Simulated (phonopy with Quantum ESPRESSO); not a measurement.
# Atomic motion in the optical modes of MoS₂

MoS₂ in the trigonal space group P3̄m1, with a = 3.145 Å and c = 5.769 Å. Drawn are three of the zone-centre modes. The arrows give direction and relative size of each atom's displacement. Modes computed with LDA in Quantum ESPRESSO and phonopy from the forces in 1 × 1 × 1 supercells with displaced atoms (15 × 15 × 8 k-points for the unit cell).

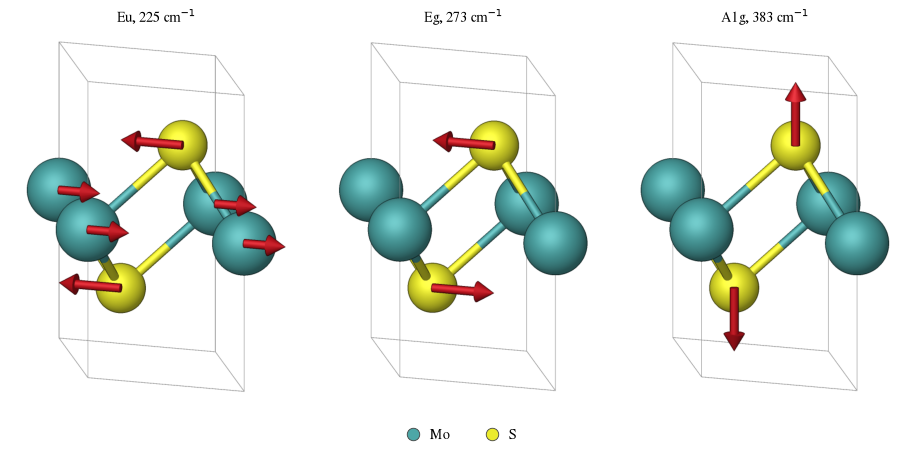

The Eu mode at 225 cm⁻¹ is twofold, so the motion can also point elsewhere; in it S has 60 % of the kinetic energy. The Eg mode at 273 cm⁻¹ is twofold, so the motion can also point elsewhere; in it only S atoms move. The A1g mode at 383 cm⁻¹: only S atoms move.

Measured cost: 5.7 min on 4 threads of Arm Neoverse V1, shared host (Quantum ESPRESSO, forces on displaced supercells, LDA, MoS2, 3 atoms, k-mesh 15×15×8, supercell 1×1×1).

[This study's Quantum ESPRESSO runs used version 7.5.]
